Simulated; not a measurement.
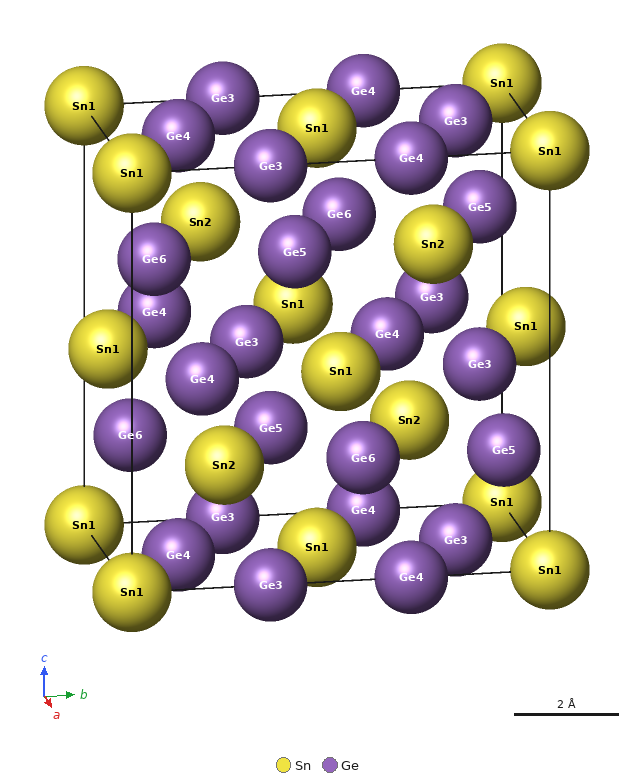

**Figure 1.** The structure as given in the input (spheres-only view of the cell 4 times as large as that of the calculation, set on its symmetry axes, seen slightly off an axis; atoms are numbered from 1 in the order of the input). An atom can appear more than once, as a periodic image.

## Geometry relaxation of SnGe2 (part 1 of 3)

System: SnGe2 (Fddd, 6 atoms in the cell).
Method: DFT PBEsol, scalar-relativistic, plane waves, PAW, no spin polarisation.

The structure was made by swapping elements on the sites of another compound; it need not be a known phase. It belongs to a series of runs on one base structure; here: Ti -> Sn on all its sites, cell and atoms relaxed. Figures and captions count atoms from 1; the log counts them from 0 in places.

Input:
```yaml
crystal:
  lattice:
    - [0.0, 4.2111419811, 4.1115104298]
    - [2.4075136551, 0.0, 4.1115104298]
    - [2.4075136551, 4.2111419811, 0.0]
  atoms:
    - { symbol: Sn, position: [0.0, 0.0, 0.0] }
    - { symbol: Sn, position: [0.25, 0.25, 0.25] }
    - { symbol: Ge, position: [0.66832677, 0.66832677, 0.33167323] }
    - { symbol: Ge, position: [0.33167323, 0.33167323, 0.66832677] }
    - { symbol: Ge, position: [0.58167323, 0.58167323, 0.91832677] }
    - { symbol: Ge, position: [0.91832677, 0.91832677, 0.58167323] }
basis:
  ecutwfc: 420
kpoints:
  mp_grid: { grid: [6, 6, 6] }
hamiltonian:
  xc: pbesol
scf:
  occupations: { method: gaussian, width: 0.1 }
output:
  forces: true
  stress: true
  eigenvalues: true
relax:
  adjacent_minimum: "off"
  f_tol: 0.05
  max_steps: 60
  cell: { stress_tol: 0.5 }
```

Command:
```bash
dft run input.yaml --threads 1 --pin off --max-ram 2560MiB --backend cpu --events-out ev --progress --plain --runs-dir out
```

What the program printed:
```
Engine: dft, x86_64-unknown-linux-gnu
Pseudopotentials: kind: paw
Pseudopotential: Sn, paw, valence charge 14, recommended cutoff 420 eV (normal), Sn.paw
Pseudopotential: Ge, paw, valence charge 14, recommended cutoff 420 eV (normal), Ge.paw
Functional definition: PBEsol
  exchange = pbesol_x
  correlation = pbesol_c
Crystal: 6 atoms, lattice volume = 83.368 Å³
Basis set: ecut = 420 eV, 1591 PW (Γ), exchange–correlation on 80×64×72 points (8 copies of the dense FFT grid, shifted against one another)
Bands: 51, of which v1, the nominal top of the filled ones, is band 42 counted from 1 (41 counted from 0)
Symmetry: 8 space group operations
Space group: Fddd (ITA 70), of the structure as read, at distance tolerance 4.4e-5 Å
k-points: 46 of 216
Non-local potential: Sn, projectors of the file, l = 0: 2, l = 1: 2, l = 2: 2, l = 3: 2
Non-local potential: Ge, projectors of the file, l = 0: 2, l = 1: 2, l = 2: 3, l = 3: 1
PAW form: soft (Blöchl's): semilocal exchange-correlation on the pseudo side does not see the compensation charge
PAW frozen core: Sn, regenerated for the run's functional, and the local potential with it (the file was generated under x = pbe(κ = 0.804, μ = 0.2195149727645171), c = pbe(β = 0.06672455060314922))
PAW frozen core: Ge, regenerated for the run's functional, and the local potential with it (the file was generated under x = pbe(κ = 0.804, μ = 0.2195149727645171), c = pbe(β = 0.06672455060314922))
PAW one-centre angular grid: Sn, 590 points (default); XC on 64 Gauss nodes
PAW one-centre angular grid: Ge, 590 points (default); XC on 64 Gauss nodes
Initial density: superposition of atomic densities (neutral atoms: chi_scale 0, normalization atom), corrected by the library's trained network
Initial wavefunctions: pseudopotential atomic-orbital guess
Functional: x = pbesol(κ = 0.804, μ = 0.12345679012345678), c = pbesol(β = 0.046)
SCF iter   1: F=—  HF=-28904.789295 eV  |F-HF|=—  |Δ(HF+E_count)|=         —  Δρ=5.08e-3  dr2=1.57e-2  ethr=1.77e-3  ⟨swp⟩=7.9  Hψ=9949  notcnv=0  defer=20
preconditioner: auto → Kerker (q_TF=auto, 2.732 Å⁻¹)  [metal: Δε(μ)=0.036 eV  Ē_g=22.840 eV  σ=0.100 eV  W_gap=0.20  n_scr=26 (ndim 8)  ℏωp=37.3 eV  f_vac=0.000  D(μ)=2.06/eV (n_scr^D=12)]
SCF iter   2: F=—  HF=-28904.779340 eV  |F-HF|=—  |Δ(HF+E_count)|=   9.96e-3  Δρ=2.90e-3  dr2=6.02e-3  ethr=1.87e-5  ⟨swp⟩=2.9  Hψ=4916  notcnv=0  defer=30
SCF iter   3: F=—  HF=-28904.776926 eV  |F-HF|=—  |Δ(HF+E_count)|=   2.41e-3  Δρ=5.34e-4  dr2=3.32e-4  ethr=7.17e-6  ⟨swp⟩=2.9  Hψ=4223  notcnv=0  defer=30
SCF iter   4: F=—  HF=-28904.776866 eV  |F-HF|=—  |Δ(HF+E_count)|=   6.06e-5  Δρ=2.66e-4  dr2=6.09e-5  ethr=3.95e-7  ⟨swp⟩=2.0  Hψ=4152  notcnv=0  defer=30
SCF iter   5: F=—  HF=-28904.776800 eV  |F-HF|=—  |Δ(HF+E_count)|=   6.53e-5  Δρ=1.13e-4  dr2=6.62e-6  ethr=7.25e-8  ⟨swp⟩=2.0  Hψ=4156  notcnv=0  defer=30
SCF iter   6: F=—  HF=-28904.776796 eV  |F-HF|=—  |Δ(HF+E_count)|=   4.19e-6  Δρ=3.58e-5  dr2=6.09e-7  ethr=7.88e-9  ⟨swp⟩=2.0  Hψ=4155  notcnv=0  defer=30
SCF iter   7: F=-28904.776796 eV  HF=-28904.776796 eV  |F-HF|=1.18e-8  |Δ(HF+E_count)|=   4.22e-7  Δρ=5.61e-6  dr2=1.56e-8  ethr=1.19e-10  ⟨swp⟩=9.5  Hψ=10727  notcnv=0
SCF 1 converged in 7 iterations: F = -28904.776796 eV  dr2 = 1.56e-8
  greatest PAW one-centre occupation: 0.999 electrons in one spin orbital (limit 2), on the Ge atom at site 4 (counted from 0), in its partial waves of l = 2
relax step   1: F+E_penalty+E_count = -28904.77679585 eV  Δ(F+E_penalty+E_count) = +0.000e0 eV  max|allowed force component| = 7.895e-1 eV/Å  Δτ_max = 0.0000 Å  P = +77.016 GPa  Ω = 83.368 Å³  (7 SCF iters, dr2 threshold 1.00e-7 eV, accepted)
Crystal: 6 atoms, lattice volume = 94.786 Å³
Basis set: ecut = 420 eV, 1873 PW (Γ), exchange–correlation on 80×64×72 points (8 copies of the dense FFT grid, shifted against one another)
Initial density: handed on by an earlier stage of this run
Initial wavefunctions: those handed on with the density
iter 1 solved again at ethr=3.06e-5 eV; its pass at ethr=3.10e-3 eV (dr2=2.57e-2 eV) is discarded
SCF iter   1: F=—  HF=-28908.907428 eV  |F-HF|=—  |Δ(HF+E_count)|=         —  Δρ=5.06e-3  dr2=2.62e-2  ethr=3.06e-5  ⟨swp⟩=1.4  Hψ=12652  notcnv=0
preconditioner: auto → Kerker (q_TF=auto, 2.674 Å⁻¹)  [metal: Δε(μ)=0.035 eV  Ē_g=22.337 eV  σ=0.100 eV  W_gap=0.19  n_scr=34 (ndim 8)  ℏωp=35.0 eV  f_vac=0.000  D(μ)=2.74/eV (n_scr^D=16)]
SCF iter   2: F=—  HF=-28908.905643 eV  |F-HF|=—  |Δ(HF+E_count)|=   1.79e-3  Δρ=3.33e-3  dr2=1.16e-2  ethr=3.06e-5  ⟨swp⟩=1.0  Hψ=2346  notcnv=0
SCF iter   3: F=—  HF=-28908.902730 eV  |F-HF|=—  |Δ(HF+E_count)|=   2.91e-3  Δρ=4.57e-4  dr2=1.65e-4  ethr=1.38e-5  ⟨swp⟩=3.0  Hψ=4318  notcnv=0
SCF iter   4: F=—  HF=-28908.902696 eV  |F-HF|=—  |Δ(HF+E_count)|=   3.42e-5  Δρ=1.21e-4  dr2=1.24e-5  ethr=1.97e-7  ⟨swp⟩=2.0  Hψ=4288  notcnv=0
SCF iter   5: F=—  HF=-28908.902692 eV  |F-HF|=—  |Δ(HF+E_count)|=   4.30e-6  Δρ=4.83e-5  dr2=1.65e-6  ethr=1.47e-8  ⟨swp⟩=2.0  Hψ=4278  notcnv=0
SCF iter   6: F=-28908.902691 eV  HF=-28908.902691 eV  |F-HF|=4.53e-8  |Δ(HF+E_count)|=   9.12e-8  Δρ=1.31e-5  dr2=1.55e-7  ethr=7.14e-10  ⟨swp⟩=6.8  Hψ=9022  notcnv=0
SCF 2 converged in 6 iterations: F = -28908.902691 eV  dr2 = 1.55e-7
  greatest PAW one-centre occupation: 0.998 electrons in one spin orbital (limit 2), on the Ge atom at site 5 (counted from 0), in its partial waves of l = 2
relax step   2: F+E_penalty+E_count = -28908.90269137 eV  Δ(F+E_penalty+E_count) = -4.126e0 eV  max|allowed force component| = 4.733e-1 eV/Å  Δτ_max = 0.0152 Å  P = +39.874 GPa  Ω = 94.786 Å³  energy of the carried Pulay correction = -8.474e-3 eV  (6 SCF iters, dr2 threshold 6.00e-7 eV, accepted)
Crystal: 6 atoms, lattice volume = 106.404 Å³
Basis set: ecut = 420 eV, 2089 PW (Γ), exchange–correlation on 80×64×72 points (8 copies of the dense FFT grid, shifted against one another)
iter 1 solved again at ethr=2.09e-5 eV; its pass at ethr=3.10e-3 eV (dr2=1.76e-2 eV) is discarded
SCF iter   1: F=—  HF=-28911.015040 eV  |F-HF|=—  |Δ(HF+E_count)|=         —  Δρ=3.90e-3  dr2=1.81e-2  ethr=2.09e-5  ⟨swp⟩=2.0  Hψ=13626  notcnv=0
preconditioner: auto → Kerker (q_TF=auto, 2.623 Å⁻¹)  [metal: Δε(μ)=0.030 eV  Ē_g=21.808 eV  σ=0.100 eV  W_gap=0.17  n_scr=34 (ndim 8)  ℏωp=33.0 eV  f_vac=0.000  D(μ)=2.62/eV (n_scr^D=16)]
SCF iter   2: F=—  HF=-28911.013396 eV  |F-HF|=—  |Δ(HF+E_count)|=   1.64e-3  Δρ=2.59e-3  dr2=7.96e-3  ethr=2.09e-5  ⟨swp⟩=1.0  Hψ=2346  notcnv=0
SCF iter   3: F=—  HF=-28911.011619 eV  |F-HF|=—  |Δ(HF+E_count)|=   1.78e-3  Δρ=5.31e-4  dr2=2.41e-4  ethr=9.48e-6  ⟨swp⟩=3.0  Hψ=4313  notcnv=0
SCF iter   4: F=—  HF=-28911.011409 eV  |F-HF|=—  |Δ(HF+E_count)|=   2.10e-4  Δρ=1.57e-4  dr2=1.84e-5  ethr=2.87e-7  ⟨swp⟩=2.0  Hψ=4286  notcnv=0
SCF iter   5: F=—  HF=-28911.011416 eV  |F-HF|=—  |Δ(HF+E_count)|=   6.83e-6  Δρ=3.87e-5  dr2=1.02e-6  ethr=2.19e-8  ⟨swp⟩=3.0  Hψ=4364  notcnv=0
SCF iter   6: F=-28911.011416 eV  HF=-28911.011416 eV  |F-HF|=7.54e-9  |Δ(HF+E_count)|=   4.19e-8  Δρ=8.58e-6  dr2=5.62e-8  ethr=7.14e-10  ⟨swp⟩=6.2  Hψ=10001  notcnv=0
SCF 3 converged in 6 iterations: F = -28911.011416 eV  dr2 = 5.62e-8
  greatest PAW one-centre occupation: 0.998 electrons in one spin orbital (limit 2), on the Ge atom at site 4 (counted from 0), in its partial waves of l = 2
relax step   3: F+E_penalty+E_count = -28911.01141574 eV  Δ(F+E_penalty+E_count) = -2.109e0 eV  max|allowed force component| = 2.652e-1 eV/Å  Δτ_max = 0.0178 Å  P = +18.244 GPa  Ω = 106.404 Å³  energy of the carried Pulay correction = -1.606e-2 eV  (6 SCF iters, dr2 threshold 6.00e-7 eV, accepted)
Crystal: 6 atoms, lattice volume = 117.336 Å³
Basis set: ecut = 420 eV, 2275 PW (Γ), exchange–correlation on 80×64×72 points (8 copies of the dense FFT grid, shifted against one another)
iter 1 solved again at ethr=1.08e-5 eV; its pass at ethr=3.10e-3 eV (dr2=9.06e-3 eV) is discarded
SCF iter   1: F=—  HF=-28911.845545 eV  |F-HF|=—  |Δ(HF+E_count)|=         —  Δρ=2.89e-3  dr2=9.23e-3  ethr=1.08e-5  ⟨swp⟩=1.4  Hψ=13009  notcnv=0
preconditioner: auto → Kerker (q_TF=auto, 2.580 Å⁻¹)  [metal: Δε(μ)=0.048 eV  Ē_g=21.422 eV  σ=0.100 eV  W_gap=0.27  n_scr=34 (ndim 8)  ℏωp=31.4 eV  f_vac=0.000  D(μ)=2.91/eV (n_scr^D=16)]
SCF iter   2: F=—  HF=-28911.844186 eV  |F-HF|=—  |Δ(HF+E_count)|=   1.36e-3  Δρ=1.93e-3  dr2=4.21e-3  ethr=1.08e-5  ⟨swp⟩=2.0  Hψ=4148  notcnv=0
SCF iter   3: F=—  HF=-28911.843360 eV  |F-HF|=—  |Δ(HF+E_count)|=   8.26e-4  Δρ=5.38e-4  dr2=3.28e-4  ethr=5.01e-6  ⟨swp⟩=3.0  Hψ=4341  notcnv=0
SCF iter   4: F=—  HF=-28911.843113 eV  |F-HF|=—  |Δ(HF+E_count)|=   2.47e-4  Δρ=1.20e-4  dr2=1.20e-5  ethr=3.90e-7  ⟨swp⟩=2.0  Hψ=4286  notcnv=0
SCF iter   5: F=-28911.843116 eV  HF=-28911.843116 eV  |F-HF|=3.05e-7  |Δ(HF+E_count)|=   3.18e-6  Δρ=2.37e-5  dr2=5.91e-7  ethr=7.14e-10  ⟨swp⟩=5.2  Hψ=11564  notcnv=0
SCF 4 converged in 5 iterations: F = -28911.843116 eV  dr2 = 5.91e-7
relax step   4: F+E_penalty+E_count = -28911.84311578 eV  Δ(F+E_penalty+E_count) = -8.317e-1 eV  max|allowed force component| = 1.457e-1 eV/Å  Δτ_max = 0.0192 Å  P = +5.429 GPa  Ω = 117.336 Å³  energy of the carried Pulay correction = -2.241e-2 eV  (5 SCF iters, dr2 threshold 6.00e-7 eV, accepted)
Crystal: 6 atoms, lattice volume = 123.771 Å³
Basis set: ecut = 420 eV, 2431 PW (Γ), exchange–correlation on 80×64×72 points (8 copies of the dense FFT grid, shifted against one another)
iter 1 solved again at ethr=1.15e-5 eV; its pass at ethr=3.10e-3 eV (dr2=9.67e-3 eV) is discarded
SCF iter   1: F=—  HF=-28912.005514 eV  |F-HF|=—  |Δ(HF+E_count)|=         —  Δρ=2.76e-3  dr2=1.00e-2  ethr=1.15e-5  ⟨swp⟩=1.8  Hψ=13527  notcnv=0
preconditioner: auto → Kerker (q_TF=auto, 2.558 Å⁻¹)  [metal: Δε(μ)=0.043 eV  Ē_g=21.239 eV  σ=0.100 eV  W_gap=0.24  n_scr=36 (ndim 8)  ℏωp=30.6 eV  f_vac=0.000  D(μ)=4.32/eV (n_scr^D=34)]
SCF iter   2: F=—  HF=-28912.003236 eV  |F-HF|=—  |Δ(HF+E_count)|=   2.28e-3  Δρ=1.87e-3  dr2=5.01e-3  ethr=1.15e-5  ⟨swp⟩=2.0  Hψ=3371  notcnv=0
SCF iter   3: F=—  HF=-28912.001967 eV  |F-HF|=—  |Δ(HF+E_count)|=   1.27e-3  Δρ=5.28e-4  dr2=4.05e-4  ethr=5.96e-6  ⟨swp⟩=2.6  Hψ=3750  notcnv=0
SCF iter   4: F=—  HF=-28912.001701 eV  |F-HF|=—  |Δ(HF+E_count)|=   2.66e-4  Δρ=1.25e-4  dr2=1.36e-5  ethr=4.82e-7  ⟨swp⟩=2.0  Hψ=4285  notcnv=0
SCF iter   5: F=—  HF=-28912.001706 eV  |F-HF|=—  |Δ(HF+E_count)|=   4.50e-6  Δρ=2.52e-5  dr2=9.18e-7  ethr=1.61e-8  ⟨swp⟩=2.0  Hψ=4215  notcnv=0
SCF iter   6: F=-28912.001706 eV  HF=-28912.001706 eV  |F-HF|=4.80e-8  |Δ(HF+E_count)|=   1.69e-7  Δρ=7.12e-6  dr2=7.54e-8  ethr=7.14e-10  ⟨swp⟩=6.1  Hψ=8992  notcnv=0
SCF 5 converged in 6 iterations: F = -28912.001706 eV  dr2 = 7.54e-8
relax step   5: F+E_penalty+E_count = -28912.00170558 eV  Δ(F+E_penalty+E_count) = -1.586e-1 eV  max|allowed force component| = 8.406e-2 eV/Å  Δτ_max = 0.0382 Å  P = -0.982 GPa  Ω = 123.771 Å³  energy of the carried Pulay correction = -2.584e-2 eV  (6 SCF iters, dr2 threshold 6.00e-7 eV, accepted)
Crystal: 6 atoms, lattice volume = 123.205 Å³
Basis set: ecut = 420 eV, 2415 PW (Γ), exchange–correlation on 80×64×72 points (8 copies of the dense FFT grid, shifted against one another)
iter 1 solved again at ethr=5.71e-7 eV; its pass at ethr=3.10e-3 eV (dr2=4.79e-4 eV) is discarded
SCF iter   1: F=—  HF=-28912.011640 eV  |F-HF|=—  |Δ(HF+E_count)|=         —  Δρ=5.23e-4  dr2=5.35e-4  ethr=5.71e-7  ⟨swp⟩=3.6  Hψ=12328  notcnv=0
preconditioner: auto → Kerker (q_TF=auto, 2.560 Å⁻¹)  [metal: Δε(μ)=0.014 eV  Ē_g=21.254 eV  σ=0.100 eV  W_gap=0.08  n_scr=36 (ndim 8)  ℏωp=30.7 eV  f_vac=0.000  D(μ)=4.27/eV (n_scr^D=34)]
SCF iter   2: F=—  HF=-28912.011568 eV  |F-HF|=—  |Δ(HF+E_count)|=   7.22e-5  Δρ=3.36e-4  dr2=2.39e-4  ethr=5.71e-7  ⟨swp⟩=1.0  Hψ=2346  notcnv=0
SCF iter   3: F=—  HF=-28912.011503 eV  |F-HF|=—  |Δ(HF+E_count)|=   6.48e-5  Δρ=7.78e-5  dr2=5.92e-6  ethr=2.84e-7  ⟨swp⟩=2.1  Hψ=3030  notcnv=0
SCF iter   4: F=—  HF=-28912.011497 eV  |F-HF|=—  |Δ(HF+E_count)|=   6.24e-6  Δρ=3.14e-5  dr2=7.46e-7  ethr=7.05e-9  ⟨swp⟩=2.0  Hψ=4294  notcnv=0
SCF iter   5: F=-28912.011497 eV  HF=-28912.011497 eV  |F-HF|=2.41e-8  |Δ(HF+E_count)|=   1.57e-7  Δρ=6.63e-6  dr2=6.66e-8  ethr=7.14e-10  ⟨swp⟩=5.3  Hψ=8335  notcnv=0
SCF 6 converged in 5 iterations: F = -28912.011497 eV  dr2 = 6.66e-8
relax step   6: F+E_penalty+E_count = -28912.01149680 eV  Δ(F+E_penalty+E_count) = -9.791e-3 eV  max|allowed force component| = 5.013e-2 eV/Å  Δτ_max = 0.0074 Å  P = -0.628 GPa  Ω = 123.205 Å³  energy of the carried Pulay correction = -2.555e-2 eV  (5 SCF iters, dr2 threshold 6.00e-7 eV, accepted)
Crystal: 6 atoms, lattice volume = 119.941 Å³
Basis set: ecut = 420 eV, 2359 PW (Γ), exchange–correlation on 80×64×72 points (8 copies of the dense FFT grid, shifted against one another)
iter 1 solved again at ethr=2.69e-5 eV; its pass at ethr=3.10e-3 eV (dr2=2.26e-2 eV) is discarded
SCF iter   1: F=—  HF=-28911.908172 eV  |F-HF|=—  |Δ(HF+E_count)|=         —  Δρ=4.16e-3  dr2=2.54e-2  ethr=2.69e-5  ⟨swp⟩=2.0  Hψ=13058  notcnv=0
preconditioner: auto → Kerker (q_TF=auto, 2.571 Å⁻¹)  [metal: Δε(μ)=0.058 eV  Ē_g=21.359 eV  σ=0.100 eV  W_gap=0.30  n_scr=32 (ndim 8)  ℏωp=31.1 eV  f_vac=0.000  D(μ)=1.99/eV (n_scr^D=12)]
SCF iter   2: F=—  HF=-28911.904107 eV  |F-HF|=—  |Δ(HF+E_count)|=   4.07e-3  Δρ=2.69e-3  dr2=1.16e-2  ethr=2.69e-5  ⟨swp⟩=1.0  Hψ=2346  notcnv=0
SCF iter   3: F=—  HF=-28911.900457 eV  |F-HF|=—  |Δ(HF+E_count)|=   3.65e-3  Δρ=2.82e-4  dr2=4.40e-5  ethr=1.38e-5  ⟨swp⟩=2.0  Hψ=2904  notcnv=0
SCF iter   4: F=—  HF=-28911.900522 eV  |F-HF|=—  |Δ(HF+E_count)|=   6.45e-5  Δρ=6.86e-5  dr2=5.90e-6  ethr=5.24e-8  ⟨swp⟩=2.0  Hψ=4298  notcnv=0
SCF iter   5: F=-28911.900520 eV  HF=-28911.900521 eV  |F-HF|=4.13e-7  |Δ(HF+E_count)|=   8.12e-7  Δρ=1.68e-5  dr2=3.44e-7  ethr=7.14e-10  ⟨swp⟩=4.2  Hψ=10789  notcnv=0
SCF 7 converged in 5 iterations: F = -28911.900520 eV  dr2 = 3.44e-7
relax step   7: F+E_penalty+E_count = -28911.90052048 eV  Δ(F+E_penalty+E_count) = +1.110e-1 eV  max|allowed force component| = 4.312e-1 eV/Å  Δτ_max = 0.0449 Å  P = +1.435 GPa  Ω = 119.941 Å³  energy of the carried Pulay correction = -2.382e-2 eV  (5 SCF iters, dr2 threshold 6.00e-7 eV, rejected (line search))
```

The PBEsol cell relaxation behind this (6 atoms in its input) took 3.6 min of wall time on one thread of Intel Xeon Platinum 8375C (Ice Lake), with a peak memory of 0.6 GiB. The host was shared with other jobs. The program was a development build.
